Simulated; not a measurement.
# ε₂ of KI: PBE, LDA and r²SCAN compared

KI (space group Fm3̄m, No. 225), with a = 7.066 Å. The same cell was run with PBE, LDA and r²SCAN on 6 × 6 × 6 k-points, for independent particles. The plot shows ε₂.

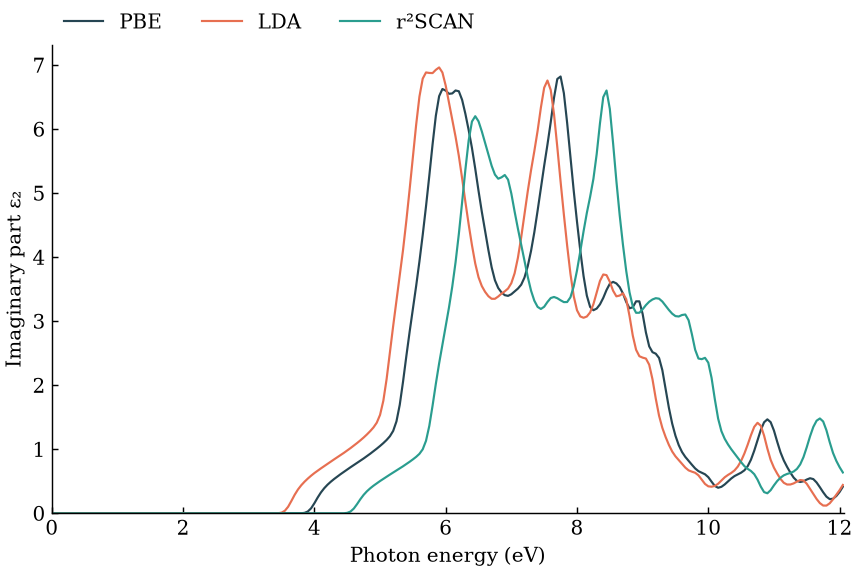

| functional | smallest vertical gap (eV) | ε∞ |
| --- | --- | --- |
| PBE | 3.97 | 3.24 |
| LDA | 3.61 | 3.39 |
| r²SCAN | 4.61 | 3.00 |

r²SCAN opens the widest vertical gap, 4.61 eV, 1.00 eV more than LDA, and has the lowest ε∞. Small bumps can be left over from the k-mesh. Excitons are missing, so measured absorption is stronger near its onset. Local fields are left out. All of these functionals as a rule give too small a gap. Spin–orbit coupling, sizeable for I, isn't included.

Unless a measurement is named, the values are calculated.

Measured cost of the runs behind these results (SCF and optical response, KI, 2 atoms, k-mesh 6×6×6, dense mesh 6×6×6), all on 4 threads of Intel Xeon Platinum 8488C (Sapphire Rapids), shared host:

| level | cutoff | wall time |
| --- | --- | --- |
| PBE | 420 eV | 4 s |
| LDA | 420 eV | 4.3 s |
| r2SCAN | 500 eV | 7.5 s |
